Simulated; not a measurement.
Single-point calculation of LiF

The run: single-point calculation of LiF (I4/mmm, 2 atoms in the cell). Method and program: DFT, PBE, plane waves, PAW, no spin polarisation.

The structure derives from an entry of the Crystallography Open Database. Some settings of this run were made unusual or wrong on purpose. Figures and captions count atoms from 1; the log counts them from 0 in places.

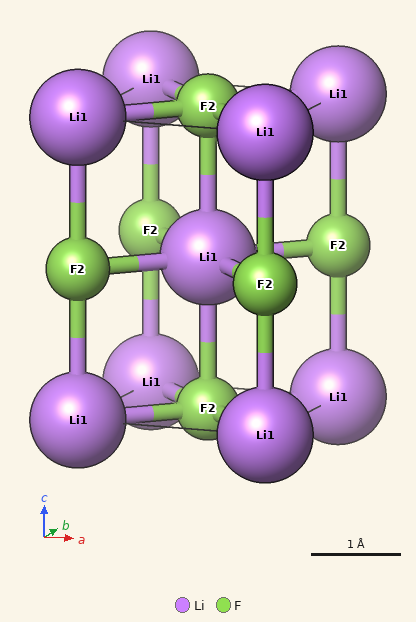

Figure 1. The structure (ball-and-stick view of the cell 2 times as large as that of the calculation, set on its symmetry axes, seen slightly off an axis; atoms are numbered from 1 in the order of the input). Near neighbours in the crystal (not all of them lie inside the picture): Li has 6 F at 1.61 to 1.75 Å; F has 6 Li at 1.61 to 1.75 Å.

Input:
```yaml
crystal:
  lattice:
    - [0.0, 1.75218, 1.6112]
    - [1.6112, 0.0, 1.6112]
    - [1.6112, 1.75218, 0.0]
  atoms:
    - { symbol: Li, position: [0.0, 0.0, 0.0] }
    - { symbol: F, position: [0.5, 0.5, 0.5] }
basis:
  ecutwfc: 420
kpoints:
  mp_grid: { grid: [10, 10, 10] }
hamiltonian:
  xc: pbe
scf:
  occupations: { method: gaussian, width: 0.05 }
  max_iter: 50
output:
  forces: true
  eigenvalues: true
  stress: true
```

Hardware: 1 thread of an Arm (aarch64) CPU, shared host.

Launched with:
```bash
dft run input.yaml --threads 1 --pin off --max-ram 1228MiB --backend cpu --events-out ev --progress --plain --runs-dir out
```

Output:
```
Engine: dft, aarch64-unknown-linux-gnu
Pseudopotentials: kind: paw
Pseudopotential: Li, paw, valence charge 3, recommended cutoff 420 eV (normal), Li.paw
Pseudopotential: F, paw, valence charge 7, recommended cutoff 420 eV (normal), F.paw
Functional definition: PBE
  parameter kappa = 0.804
  parameter beta = 0.06672455060314922
  exchange = pbe_x(kappa = kappa, mu = beta*pi^2/3)
  correlation = pbe_c(beta = beta)
Crystal: 2 atoms, lattice volume = 9.097 Å³
Basis set: ecut = 420 eV, 169 PW (Γ), exchange–correlation on 32×32×32 points (8 copies of the dense FFT grid, shifted against one another)
Bands: 9, of which v1, the nominal top of the filled ones, is band 5 counted from 1 (4 counted from 0)
Symmetry: 16 space group operations
Space group: I4/mmm (ITA 139), of the structure as read, at distance tolerance 2.1e-5 Å
k-points: 102 of 1000
Non-local potential: Li, projectors of the file, l = 0: 3, l = 1: 2, l = 2: 1
Non-local potential: F, projectors of the file, l = 0: 2, l = 1: 2, l = 2: 1
PAW form: soft (Blöchl's): semilocal exchange-correlation on the pseudo side does not see the compensation charge
PAW one-centre angular grid: Li, 110 points (default); XC on 64 Gauss nodes
PAW one-centre angular grid: F, 110 points (default); XC on 64 Gauss nodes
Initial density: superposition of atomic densities (neutral atoms: chi_scale 0, normalization atom), corrected by the library's trained network
Initial wavefunctions: pseudopotential atomic-orbital guess
Functional: x = pbe(κ = 0.804, μ = 0.2195149727645171), c = pbe(β = 0.06672455060314922)
SCF iter   1: F=—  HF=-1013.948287 eV  |F-HF|=—  |Δ(HF+E_count)|=         —  Δρ=1.00e-2  dr2=4.33e-3  ethr=1.77e-3  ⟨swp⟩=5.3  Hψ=5628  notcnv=0
preconditioner: auto → none  [insulator: Δε(μ)=14.149 eV  Ē_g=30.271 eV  σ=0.050 eV  W_gap=1.00  n_scr=0 (ndim 8)  ℏωp=34.8 eV  f_vac=0.000  D(μ)=0.00/eV (n_scr^D=0)  ε∞_Penn≈2.3]
SCF iter   2: F=—  HF=-1013.947797 eV  |F-HF|=—  |Δ(HF+E_count)|=   4.89e-4  Δρ=2.76e-3  dr2=3.79e-4  ethr=4.33e-5  ⟨swp⟩=2.6  Hψ=2411  notcnv=0
SCF iter   3: F=—  HF=-1013.948076 eV  |F-HF|=—  |Δ(HF+E_count)|=   2.78e-4  Δρ=1.21e-3  dr2=6.78e-5  ethr=3.79e-6  ⟨swp⟩=2.0  Hψ=1220  notcnv=0
SCF iter   4: F=—  HF=-1013.948175 eV  |F-HF|=—  |Δ(HF+E_count)|=   9.92e-5  Δρ=6.59e-5  dr2=1.63e-7  ethr=6.78e-7  ⟨swp⟩=2.5  Hψ=1288  notcnv=0
iter 5 did not close the SCF: its close was put off for the readings that it lacked (scf_convergence_deferred on its scf_iter line)
SCF iter   5: F=-1013.948175 eV  HF=-1013.948175 eV  |F-HF|=7.35e-9  |Δ(HF+E_count)|=   3.40e-7  Δρ=1.21e-5  dr2=3.70e-9  ethr=1.63e-9  ⟨swp⟩=2.2  Hψ=1373  notcnv=0
SCF iter   6: F=-1013.948175 eV  HF=-1013.948175 eV  |F-HF|=3.18e-12  |Δ(HF+E_count)|=   8.37e-9  Δρ=7.28e-7  dr2=1.88e-11  ethr=3.70e-11  ⟨swp⟩=1.8  Hψ=2904  notcnv=0
SCF 1 converged in 6 iterations: F = -1013.948175 eV  dr2 = 1.88e-11
  greatest PAW one-centre occupation: 1.001 electrons in one spin orbital (limit 2), on the Li atom at site 0 (counted from 0), in its partial waves of l = 0
```

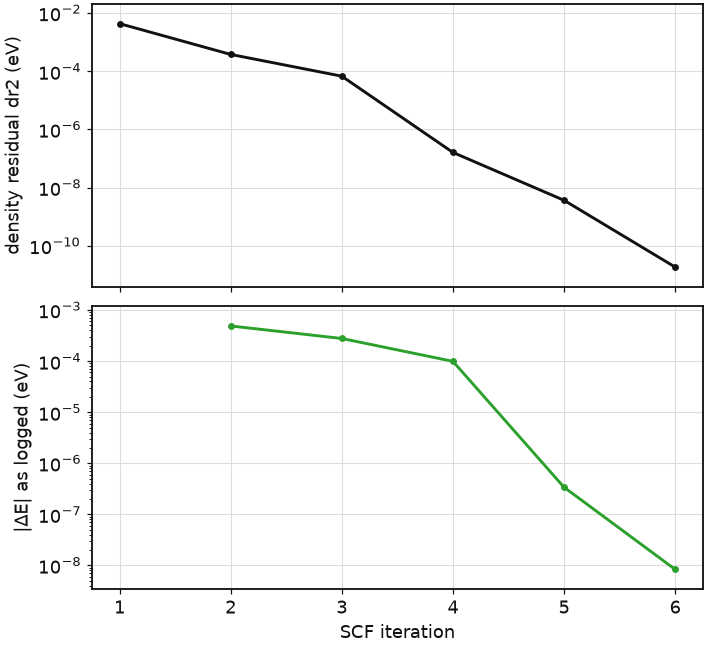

Figure 2. Convergence of the self-consistent field: density residual dr2 and size of the energy change against the SCF iteration. The residual falls at every step.

```
SCF converged after 6 iterations
Free energy (F): -1013.948175 eV
Harris-Foulkes:  -1013.948175 eV  (|F-HF|=3.18e-12)
Internal energy: -1013.948175 eV  (E = F + TS)
E sigma→0 (E₀):  -1013.948175 eV
Fermi energy:    15.063881 eV
--- Per-component energies (eV) ---
  E_band       = -59.764352
  E_kinetic    = 243.445751
  E_local      = -468.611823  (includes V_loc(G=0)·N_el)
  E_nonlocal   = 42.838416
  E_hartree    = 162.622079
  E_xc         = -94.520272
  E_vxc        = -121.599260  (∫ρ·V_xc dr)
  E_paw        = -223.784648  (= ΣΔE_a)
  E_vpaw       = -81.083578  (= ΣTr[D̂ρ^β])
  E_aug_tail   = 0.002083  (compensation charges beyond the density's cutoff)
  E_ewald      = -675.939761
  E_smearing   = -0.000000  (= −TS)
  E_closure    = -0.000000  (closes the sum)
  Σ components = -1013.948175   (vs F -1013.948175, Δ=0.00e0)
--- Forces (eV/Å), atoms counted from 1 ---
  atom   1  Li     0.00000000     0.00000000     0.00000000
  atom   2  F      0.00000000    -0.00000000     0.00000000
  max |Σ_I F_I| component: 3.53e-29 eV/Å
--- Stress (GPa, compression-positive) ---
      177.149602       0.000000      -0.000000
        0.000000     106.891571      -0.000000
       -0.000000      -0.000000     177.149602
  P = ⅓ Tr σ = 153.7303 GPa (1537.303 kbar)
--- Band table (eV; the first three rows and the last of 102) ---
  k-point 0: bands = ["-33.1666", "-14.1193", "7.7246", "7.7246", "7.9406", "24.2917", "37.6020", "38.2353", "38.7332"]
  k-point 1: bands = ["-33.1089", "-14.0810", "7.2846", "7.7028", "7.8012", "24.4489", "34.8163", "36.5262", "38.3638"]
  k-point 2: bands = ["-32.9563", "-13.9722", "6.0660", "7.5723", "7.6492", "24.4215", "32.2251", "34.3316", "36.5244"]
  k-point 101: bands = ["-32.5316", "-12.5062", "0.9361", "5.9057", "5.9057", "27.8636", "28.1966", "34.5867", "37.4546"]
```

What the run reported:

- outcome: converged
- space group (tolerance 0.01 Å): I4/mmm (139)
- electrons treated: 10
- free energy: −1013.9482 eV
- Fermi energy: 15.064 eV
- gap on the k-point mesh: 14.25 eV
- pressure: 153.73 GPa
- largest force (length of the vector): under 0.001 eV/Å
- wall time: 0.99 s
- peak memory: 0.24 GiB

What went wrong:

The input was spoiled on purpose: a lattice far too small (`crystal.lattice`). The atoms are squeezed together and the pressure is enormous. The run converged all the same; its numbers are those of the faulty input and shouldn't be used.
